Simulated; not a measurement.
**P2H4 (triplet): one geometry, many settings at a displaced geometry (v1)**

What do other methods and options give for P2H4 (triplet) at this geometry, and how long do they take?

Method: the settings change from run to run; program: unnamed code, Gaussian basis.

27 further runs of the same task are left out: 4 for a known fault of the program, 6 that didn't finish, 17 set aside as unsound or not needed.

### 1 What is computed

The geometry is a PBE0/def2-TZVP stationary point (not a proven minimum) with its atoms shifted at random (size 0.040 Å).

6 atoms, charge 0, spin multiplicity 3.

Atoms are counted from 1 here; the program's logs count them from 0.

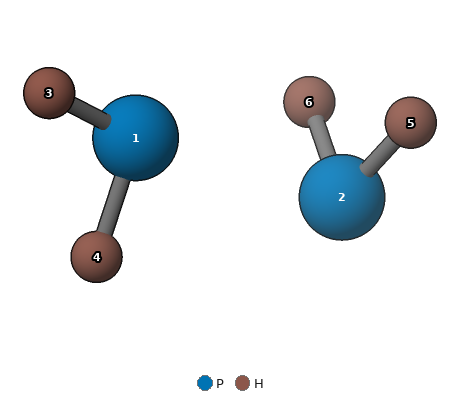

The structure; phosphorus blue, hydrogen brown; atoms are numbered from 1 in the order of the file.

As a file:

| atom | x (Å) | y (Å) | z (Å) |
| --- | --- | --- | --- |
| P1 | 0.0030 | 0.0830 | 1.4904 |
| P2 | 0.0006 | -0.1096 | -1.5337 |
| H3 | 0.0511 | 0.3869 | 2.8452 |
| H4 | -0.0558 | -1.3430 | 1.6581 |
| H5 | 0.9377 | 0.8798 | -1.6041 |
| H6 | -1.0425 | 0.8922 | -1.5678 |

### 2 CCSD on ROHF/cc-pVDZ

Contents of in.yaml:

```yaml
crystal:
  periodic: [false, false, false]
  atoms:
    - {symbol: P, position_ang: [0.002953, 0.083015, 1.490418]}
    - {symbol: P, position_ang: [0.000613, -0.109565, -1.533744]}
    - {symbol: H, position_ang: [0.051087, 0.386911, 2.845151]}
    - {symbol: H, position_ang: [-0.055805, -1.342990, 1.658129]}
    - {symbol: H, position_ang: [0.937658, 0.879768, -1.604122]}
    - {symbol: H, position_ang: [-1.042500, 0.892183, -1.567767]}
basis:
  gaussian: {orbitals: cc-pVDZ}
magnetization: {spin_polarized: false, initial_magnetization: 2}
correlation: {method: ccsd, electrons: outside_noble_gas}
```

On the command line:

```sh
dft run in.yaml --threads 1 --pin off --events-out ev --progress --plain --max-ram 2393MiB
```

The program printed, cut to the lines that bear on the results:

```text
Functional definition: HF
  name "HF"
  cite "Fock, Z. Phys. 61, 126 (1930) doi:10.1007/BF01340294"
  parent pbe
[...]
563 factors; integrals over basis functions are off by at most 1.4e-3 eV
[...]
mean field -18605.06341184 eV, -683.7234694204 hartree, gradient 2.6e-6 eV, S^2 2.000000; 1 other end points of the search recorded, 0 dependent functions left out
[...]
determinant -18605.06341184 eV, -683.7234694204 hartree, with singles and doubles -18612.68896453 eV, -684.0037033130 hartree
determinant -18602.03816494 eV, -683.6122936470 hartree, with singles and doubles -18609.73037975 eV, -683.8949773275 hartree
10 core orbitals not correlated: weight in the atoms' cores, before any rotation towards them, 1.000 or more for the frozen orbitals, at most 0.000 for the correlated occupied ones
reference -18605.06341184 eV, -683.7234694204 hartree; 8, 6 occupied and 38, 40 virtual orbitals, 563 factors
second order -6.13596602 eV of doubles, -0.14789895 eV of singles
cycle   1  -7.62551418 eV  change    3.9e-5 eV  update   5.6e-4
[...]
cycle   8  -7.62559687 eV  change    5.1e-6 eV  update   1.7e-6
Total energy: -18612.68900871 eV, -684.0037049364 hartree
```

Wall time 9 s (1 thread of Intel Xeon at 2.50GHz, shared host).

From the report: correlation -7.6256 eV; T1 0.019; largest double amplitude 0.04.

### 3 CCSD(T) on UHF/cc-pVDZ

Changes to in.yaml since step 2:

```diff
@@ -11,3 +11,3 @@
   gaussian: {orbitals: cc-pVDZ}
-magnetization: {spin_polarized: false, initial_magnetization: 2}
-correlation: {method: ccsd, electrons: outside_noble_gas}
+magnetization: {spin_polarized: true, initial_magnetization: 2}
+correlation: {method: ccsd_t, electrons: valence}
```

Same command.

The program printed, cut to the lines that bear on the results:

```text
Functional definition: HF
  name "HF"
  cite "Fock, Z. Phys. 61, 126 (1930) doi:10.1007/BF01340294"
  parent pbe
[...]
563 factors; integrals over basis functions are off by at most 1.4e-3 eV
[...]
mean field -18605.32243526 eV, -683.7329883553 hartree, gradient 2.4e-6 eV, S^2 2.032801; 2 other end points of the search recorded, 0 dependent functions left out
determinant -18605.32243526 eV, -683.7329883553 hartree, with singles and doubles -18612.69490817 eV, -684.0039217375 hartree
determinant -18602.29650522 eV, -683.6217874774 hartree, with singles and doubles -18609.73562659 eV, -683.8951701452 hartree
determinant -18601.83564823 eV, -683.6048512954 hartree, with singles and doubles -18609.33399303 eV, -683.8804103843 hartree
10 core orbitals not correlated: weight in the atoms' cores, before any rotation towards them, 1.000 or more for the frozen orbitals, at most 0.000 for the correlated occupied ones
reference -18605.32243526 eV, -683.7329883553 hartree; 8, 6 occupied and 38, 40 virtual orbitals, 563 factors
second order -5.99260086 eV of doubles, -0.00000000 eV of singles
cycle   1  -7.37244688 eV  change    2.6e-5 eV  update   4.3e-4
[...]
cycle   6  -7.37253287 eV  change   -1.2e-5 eV  update   1.0e-5
perturbative correction -0.17080639 eV, -0.0062770191 hartree
Total energy: -18612.86577452 eV, -684.0102009601 hartree
```

It took 11 s on 1 thread of Intel Xeon at 2.50GHz, shared host.

From the report: ⟨S²⟩ of the determinant 2.033 (pure triplet: 2.00); correlation -7.5433 eV; T1 0.013; largest double amplitude 0.04.

### 4 CCSDT(Q)/STO-3G

Changes to in.yaml since step 3:

```diff
@@ -10,4 +10,7 @@
 basis:
-  gaussian: {orbitals: cc-pVDZ}
-magnetization: {spin_polarized: true, initial_magnetization: 2}
-correlation: {method: ccsd_t, electrons: valence}
+  gaussian: {orbitals: STO-3G, point_charges: [{charge: -0.50, position_ang: [5.449, 0.661, 0.182]}]}
+magnetization: {spin_polarized: false, initial_magnetization: 2}
+hamiltonian: {xc: {name: PBE}}
+correlation: {method: ccsdt_q, electrons: outside_noble_gas}
+scf: {lower_state_search: full}
+output: {forces: true}
```

The command is unchanged.

The program printed, cut to the lines that bear on the results:

```text
Functional definition: PBE
  name "PBE"
  cite "Perdew, Burke & Ernzerhof, Phys. Rev. Lett. 77, 3865 (1996) doi:10.1103/PhysRevLett.77.3865"
  parent pbe
[...]
359 factors; integrals over basis functions are off by at most 2.5e-8 eV
[...]
mean field -18418.66802842 eV, -676.8735654229 hartree, gradient 2.0e-6 eV, S^2 2.000000; 5 other end points of the search recorded, 0 dependent functions left out
10 core orbitals not correlated: weight in the atoms' cores, before any rotation towards them, 0.999 or more for the frozen orbitals, at most 0.000 for the correlated occupied ones
reference -18395.78124022 eV, -676.0324914699 hartree; 8, 6 occupied and 4, 6 virtual orbitals, 359 factors
second order -1.63496967 eV of doubles, -0.23991087 eV of singles
cycle   1  -2.41565606 eV  change   -5.4e-1 eV  update   6.4e-2
[...]
cycle  13  -2.72947146 eV  change   -1.7e-6 eV  update   9.6e-7
perturbative correction -0.00004381 eV, -0.0000016102 hartree
[...]
Total energy: -18398.51075550 eV, -676.1327993062 hartree
Atom 0 at     0.002953     0.083015     1.490418 Å, force    -0.038072    -0.267580    -0.992745 eV/Å
Atom 1 at     0.000613    -0.109565    -1.533744 Å, force    -1.629682    -0.599106    -0.364187 eV/Å
Atom 2 at     0.051087     0.386911     2.845151 Å, force     0.015118    -0.228344     1.018269 eV/Å
Atom 3 at    -0.055805    -1.342990     1.658129 Å, force     0.044011     0.530861     0.371512 eV/Å
Atom 4 at     0.937658     0.879768    -1.604122 Å, force     1.230514     1.104735    -0.064773 eV/Å
Atom 5 at    -1.042500     0.892183    -1.567767 Å, force     0.383491    -0.538461     0.024446 eV/Å
Dipole moment:     0.047201     0.029351     0.149863 e Å
```

Run time: 39 s. Hardware: 1 thread of Intel Xeon at 2.50GHz, shared host; peak memory 0.38 GiB.

From the report: correlation -2.7295 eV; T1 0.026; largest double amplitude 0.07. The orbitals are Kohn-Sham ones, so correlation energy and T1 don't compare with those on Hartree-Fock orbitals.

### 5 All runs side by side

Where basis and cores are those of an earlier UCCSDT(Q)/cc-pVDZ run (-18612.9074 eV), and the state is the same kind, the miss against it is given.

| level | correlated | functions | energy (eV) | from UCCSDT(Q) (meV) | time |
| --- | --- | --- | --- | --- | --- |
| CCSD on ROHF/cc-pVDZ | outside noble gas | 56 | -18612.6890 | 218.4 | 9 s |
| CCSD(T) on UHF/cc-pVDZ | valence | 56 | -18612.8658 | 41.6 | 11 s |
| CCSDT(Q)/STO-3G (beside a point charge, on PBE orbitals) | outside noble gas | 22 | -18398.5108 |  | 39 s |

### 6 Outcome

| quantity | value |
| --- | --- |
| runs | 3 |
| quickest | CCSD on ROHF/cc-pVDZ, 9 s |
| slowest | CCSDT(Q)/STO-3G (beside a point charge, on PBE orbitals), 39 s |

**Reading.** Total energies in different bases, with other cores or another treatment of relativity can't be set against each other. CCSDT(Q)/STO-3G (beside a point charge, on PBE orbitals) took 4 times as long as CCSD on ROHF/cc-pVDZ; the jobs differ in more than the method. Among the correlated runs with a miss given, it spans +42 to +218 meV.
